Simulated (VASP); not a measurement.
# AlN: Born-charge calculation (part 1 of 2)

System: AlN (Fm-3m, 2 atoms in the cell).
Method: Kohn-Sham DFT of a periodic cell, LDA, VASP PAW LDA potentials, recommended, no spin polarisation (VASP 6.6.1).

The structure derives from a Materials Project entry.

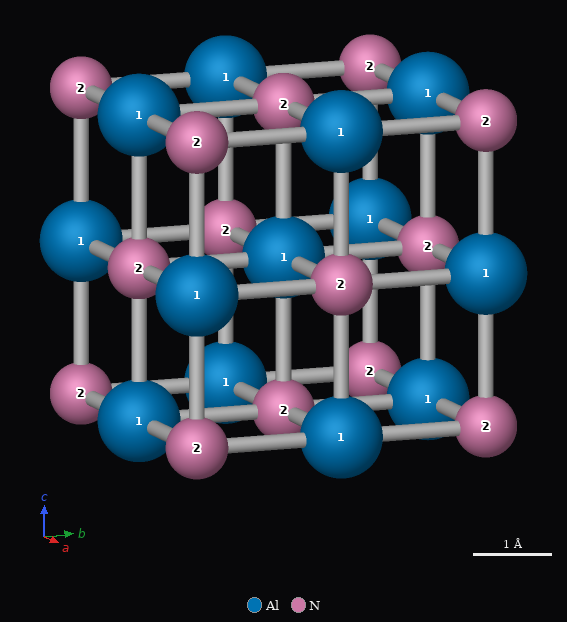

**Figure 1.** The structure (ball-and-stick view of the cell 4 times as large as that of the calculation, set on its symmetry axes, seen slightly off an axis; atoms are numbered from 1 in the order of the input). Near neighbours in the crystal (not all of them lie inside the picture): Al has 6 N at 2.01 Å; N has 6 Al at 2.01 Å.

### INCAR
```
  PREC = Accurate
  ENCUT = 350
  EDIFF = 1E-8
  ISMEAR = 0
  SIGMA = 0.02
  LREAL = False
  LASPH = True
  NELM = 100
  ALGO = Normal
  ISIF = 2
  LWAVE = False
  LCHARG = False
  LEPSILON = True
  IBRION = 8
  NSW = 1
```

### KPOINTS
```
Automatic mesh
0
Gamma
  10 10 10
```

### POSCAR
```
AlN
1.0
    0.0000000000      2.0068500000      2.0068500000
    2.0068500000      0.0000000000      2.0068500000
    2.0068500000      2.0068500000      0.0000000000
Al N
1 1
Direct
    0.5000000000      0.5000000000      0.5000000000
    0.0000000000      0.0000000000      0.0000000000
```

Run on 1 thread of Intel Xeon @ 2.50GHz (Skylake/Cascade Lake), 144 GiB of memory available, shared host.

Run as:
```bash
cat potpaw_LDA.64/Al/POTCAR potpaw_LDA.64/N/POTCAR > POTCAR
mpirun -np 1 vasp_std > vasp.out
```

### OSZICAR
```
N       E                     dE             d eps       ncg     rms          rms(c)
DAV:   1    -0.368894265967E+01   -0.36889E+01   -0.33746E+03   808   0.665E+02
DAV:   2    -0.179189835504E+02   -0.14230E+02   -0.13881E+02  1040   0.834E+01
DAV:   3    -0.180462516103E+02   -0.12727E+00   -0.12727E+00   888   0.947E+00
DAV:   4    -0.180463801602E+02   -0.12855E-03   -0.12855E-03  1072   0.308E-01
DAV:   5    -0.180463802917E+02   -0.13151E-06   -0.13151E-06   936   0.789E-03    0.765E+00
DAV:   6    -0.162948180330E+02    0.17516E+01   -0.87479E+00   752   0.194E+01    0.307E+00
DAV:   7    -0.162484736159E+02    0.46344E-01   -0.10899E-01   976   0.259E+00    0.183E+00
DAV:   8    -0.162285787310E+02    0.19895E-01   -0.11812E-02   784   0.130E+00    0.203E-01
DAV:   9    -0.162285620609E+02    0.16670E-04   -0.12047E-04  1088   0.856E-02    0.137E-01
DAV:  10    -0.162285610892E+02    0.97169E-06   -0.72475E-06   808   0.300E-02    0.163E-02
[... 80 further cycles ...]
RMM:   2    -0.229186781121E+00   -0.31035E-02   -0.22306E-03  2531   0.465E-01    0.189E-01
RMM:   3    -0.230183653489E+00   -0.99687E-03   -0.60161E-04  2249   0.212E-01    0.991E-02
RMM:   4    -0.232233706318E+00   -0.20501E-02   -0.59576E-04  2274   0.200E-01    0.234E-02
RMM:   5    -0.232281955830E+00   -0.48250E-04   -0.14722E-05  2626   0.351E-02    0.204E-03
RMM:   6    -0.232307020239E+00   -0.25064E-04   -0.15936E-07  2590   0.345E-03    0.839E-04
RMM:   7    -0.232309787906E+00   -0.27677E-05   -0.75728E-09  2695   0.815E-04    0.673E-05
RMM:   8    -0.232308989442E+00    0.79846E-06   -0.19938E-10  2761   0.733E-05    0.399E-05
RMM:   9    -0.232308925373E+00    0.64069E-07   -0.58310E-10  2812   0.200E-05    0.152E-06
RMM:  10    -0.232308948997E+00   -0.23624E-07    0.10630E-09  2412   0.294E-06    0.472E-07
RMM:  11    -0.232308945590E+00    0.34062E-08    0.74354E-10  1521   0.873E-07    0.197E-07
 Linear response finished
```

### Parts of OUTCAR
```
PREC = Accurate
   ENCUT = 350
   EDIFF = 1E-8
   ISMEAR = 0
   LREAL = False
   LASPH = True
   NELM = 100
   ISIF = 2
   LEPSILON = True
   IBRION = 8
   NSW = 1

 ion  position               nearest neighbor table
   1  0.500  0.500  0.500-   2 2.01   2 2.01   2 2.01   2 2.01   2 2.01   2 2.01
   2  0.000  0.000  0.000-   1 2.01   1 2.01   1 2.01   1 2.01   1 2.01   1 2.01

  LATTYP: Found a face centered cubic cell.
 ALAT       =     4.0137000000

  Lattice vectors:

 A1 = (   0.0000000000,   2.0068500000,   2.0068500000)
 A2 = (   2.0068500000,   0.0000000000,   2.0068500000)
 A3 = (   2.0068500000,   2.0068500000,   0.0000000000)

Analysis of symmetry for initial positions (statically):
=====================================================================
 Subroutine PRICEL returns:
 Original cell was already a primitive cell.

 Routine SETGRP: Setting up the symmetry group for a
 face centered cubic supercell.

 Subroutine GETGRP returns: Found 48 space group operations
 (whereof 48 operations were pure point group operations)
 out of a pool of 48 trial point group operations.

The static configuration has the point symmetry O_h .

Analysis of symmetry for dynamics (positions and initial velocities):
=====================================================================
 Subroutine PRICEL returns:
 Original cell was already a primitive cell.

 Routine SETGRP: Setting up the symmetry group for a
 face centered cubic supercell.

 Subroutine GETGRP returns: Found 48 space group operations
 (whereof 48 operations were pure point group operations)
 out of a pool of 48 trial point group operations.

The dynamic configuration has the point symmetry O_h .

 Subroutine INISYM returns: Found 48 space group operations
 (whereof 48 operations are pure point group operations),
 and found     1 'primitive' translations

----------------------------------------------------------------------------------------

                                     Primitive cell

  volume of cell :      16.1650

  direct lattice vectors                    reciprocal lattice vectors
     0.000000000  2.006850000  2.006850000    -0.249146673  0.249146673  0.249146673
     2.006850000  0.000000000  2.006850000     0.249146673 -0.249146673  0.249146673
     2.006850000  2.006850000  0.000000000     0.249146673  0.249146673 -0.249146673

  length of vectors
     2.838114488  2.838114488  2.838114488     0.431534696  0.431534696  0.431534696

  position of ions in fractional coordinates (direct lattice)
     0.500000000  0.500000000  0.500000000
     0.000000000  0.000000000  0.000000000

  ion indices of the primitive-cell ions
   primitive index   ion index
                 1           1
                 2           2

----------------------------------------------------------------------------------------

 KPOINTS: Automatic mesh

Automatic generation of k-mesh.
 Grid dimensions read from file:
 generate k-points for:   10   10   10

 Generating k-lattice:

  Cartesian coordinates                     Fractional coordinates (reciprocal lattice)
    -0.024914667  0.024914667  0.024914667     0.100000000  0.000000000  0.000000000
     0.024914667 -0.024914667  0.024914667     0.000000000  0.100000000  0.000000000
     0.024914667  0.024914667 -0.024914667     0.000000000  0.000000000  0.100000000

  Length of vectors
     0.043153470  0.043153470  0.043153470

  Shift w.r.t. Gamma in fractional coordinates (k-lattice)
     0.000000000  0.000000000  0.000000000

 Subroutine IBZKPT returns following result:
 ===========================================

 Found     47 irreducible k-points:

 Following reciprocal coordinates:
            Coordinates               Weight
  0.000000  0.000000  0.000000      1.000000
  0.100000  0.000000  0.000000      8.000000
  0.200000  0.000000  0.000000      8.000000
  0.300000  0.000000  0.000000      8.000000
  0.400000  0.000000  0.000000      8.000000
  0.500000  0.000000  0.000000      4.000000
  0.100000  0.100000  0.000000      6.000000
  0.200000  0.100000  0.000000     24.000000
  0.300000  0.100000  0.000000     24.000000
  0.400000  0.100000  0.000000     24.000000
  0.500000  0.100000  0.000000     24.000000
 -0.400000  0.100000  0.000000     24.000000
 -0.300000  0.100000  0.000000     24.000000
 -0.200000  0.100000  0.000000     24.000000
 -0.100000  0.100000  0.000000     12.000000
  0.200000  0.200000  0.000000      6.000000
  0.300000  0.200000  0.000000     24.000000
  0.400000  0.200000  0.000000     24.000000
  0.500000  0.200000  0.000000     24.000000
 -0.400000  0.200000  0.000000     24.000000
 -0.300000  0.200000  0.000000     24.000000
 -0.200000  0.200000  0.000000     12.000000
  0.300000  0.300000  0.000000      6.000000
  0.400000  0.300000  0.000000     24.000000
 [... further k-points ...]
   k-points           NKPTS =     47   k-points in BZ     NKDIM =     47   number of bands    NBANDS=      8
   number of dos      NEDOS =    301   number of ions     NIONS =      2
   total plane-waves  NPLWV =   5832
   dimension x,y,z NGX =    18 NGY =   18 NGZ =   18
   dimension x,y,z NGXF=    36 NGYF=   36 NGZF=   36
   ions per type =               1   1
   NGX,Y,Z   is equivalent  to a cutoff of  10.54, 10.54, 10.54 a.u.
   NGXF,Y,Z  is equivalent  to a cutoff of  21.09, 21.09, 21.09 a.u.
 SYSTEM =  unknown system
   PREC   = accura    normal or accurate (medium, high low for compatibility)
   ISTART =      0    job   : 0-new  1-cont  2-samecut
   ICHARG =      2    charge: 1-file 2-atom 10-const
   ISPIN  =      1    spin polarized calculation?
   LNONCOLLINEAR =      F non collinear calculations
   LSORBIT =      F    spin-orbit coupling
   LASPH  =      T    aspherical Exc in radial PAW
   ENCUT  =  350.0 eV  25.72 Ry    5.07 a.u.   4.33  4.33  4.33*2*pi/ulx,y,z
   NELM   =    100;   NELMIN=  2; NELMDL= -5     # of ELM steps
   EDIFF  = 0.1E-07   stopping-criterion for ELM
   LREAL  =      F    real-space projection
   EDIFFG = 0.1E-06   stopping-criterion for IOM
   NSW    =      1    number of steps for IOM
   IBRION =      8    ionic relax: 0-MD 1-quasi-New 2-CG
   NFREE  =      0    steps in history (QN), initial steepest desc. (CG)
   ISIF   =      2    stress and relaxation
   ISYM   =      2    0-nonsym 1-usesym 2-fastsym
   POTIM  = 0.5000    time-step for ionic-motion
   TEBEG  =    0.0;   TEEND  =   0.0 temperature during run
   PSTRESS=    0.0 pullay stress
   NELECT =       8.0000    total number of electrons
   NUPDOWN=      -1.0000    fix difference up-down
   EMIN   =  10.00;   EMAX   =-10.00  energy-range for DOS
   EFERMI =   0.00;   METHOD = LEGACY
   ISMEAR =     0;   SIGMA  =   0.02  broadening in eV -4-tet -1-fermi 0-gaus
   EFERMI_NEDOS =   21; number of points for ismear=-14 and -15
   IALGO  =     38    algorithm
   IMIX   =      4    mixing-type and parameters
     AMIX     =   0.40;   BMIX     =  1.00
     AMIX_MAG =   1.60;   BMIX_MAG =  1.00
  volume/ion in A,a.u.               =       8.08        54.54
  Fermi-wavevector in a.u.,A,eV,Ry     =   1.294931  2.447065 22.814874  1.676846
  Thomas-Fermi vector in A             =   2.426483
   LORBIT       =      0    0 simple, 1 ext, 2 COOP (PROOUT), +10 PAW based schemes
   GGA     = CA    functional components
   LHFCALC =     F    Hartree Fock is set to
   AEXX    =    0.0000 exact exchange contribution
   IVDW    =     0    specifies the selected vdW correction
   LEPSILON=     T    determine dielectric tensor
   LRPA    =     F    only Hartree local field effects (RPA)
 non-spin polarized calculation
 Gauss-broadening in eV      SIGMA  =   0.02
  energy-cutoff  :      350.00
  volume of cell :       16.16
 maximum number of plane-waves:       259
 NGX is ok and might be reduce to    18
   NGX =  9   NGY =  9   NGZ =  9

--------------------------------------- Ionic step        1  -------------------------------------------

 number of electron       7.9999997 magnetization

 E-fermi :  10.1539     XC(G=0): -12.6786     alpha+bet :-20.5276

 val. band max:        9.9914555288   @ k =   0.0000   0.0000   0.0000
 cond. band min:      14.6727680498   @ k =   0.5000   0.5000   0.0000
 fundamental gap:      4.6813125210
 Fermi energy:        10.1538655150

 k-point     1 :       0.0000    0.0000    0.0000
  band No.  band energies     occupation
      1      -7.6312      2.00000
      2       9.9915      2.00000
      3       9.9915      2.00000
      4       9.9915      2.00000
      5      16.0560      0.00000
      6      22.0998      0.00000
      7      22.0998      0.00000
      8      22.0998      0.00000

 k-point     2 :       0.1000    0.0000    0.0000
  band No.  band energies     occupation
      1      -7.4197      2.00000
      2       8.9922      2.00000
      3       9.8658      2.00000
      4       9.8658      2.00000
      5      16.6471      0.00000
      6      21.2187      0.00000
      7      22.4091      0.00000
      8      22.4091      0.00000

 k-point     3 :       0.2000    0.0000    0.0000
  band No.  band energies     occupation
      1      -6.8027      2.00000
      2       6.8367      2.00000
      3       9.5658      2.00000
      4       9.5658      2.00000
      5      17.1896      0.00000
      6      20.8454      0.00000
      7      22.6232      0.00000
      8      22.6232      0.00000

 k-point     4 :       0.3000    0.0000    0.0000
  band No.  band energies     occupation
      1      -5.8531      2.00000
      2       4.4403      2.00000
      3       9.2230      2.00000
      4       9.2230      2.00000
      5      16.8207      0.00000
      6      21.8910      0.00000
      7      21.8985      0.00000
      8      21.8985      0.00000
```

The VASP run behind this (2 atoms in its input) needed 1.8 min (wall time) on one MPI rank of Intel Xeon Platinum 8259CL (Skylake/Cascade Lake). The machine was shared with other jobs, which can slow a run.
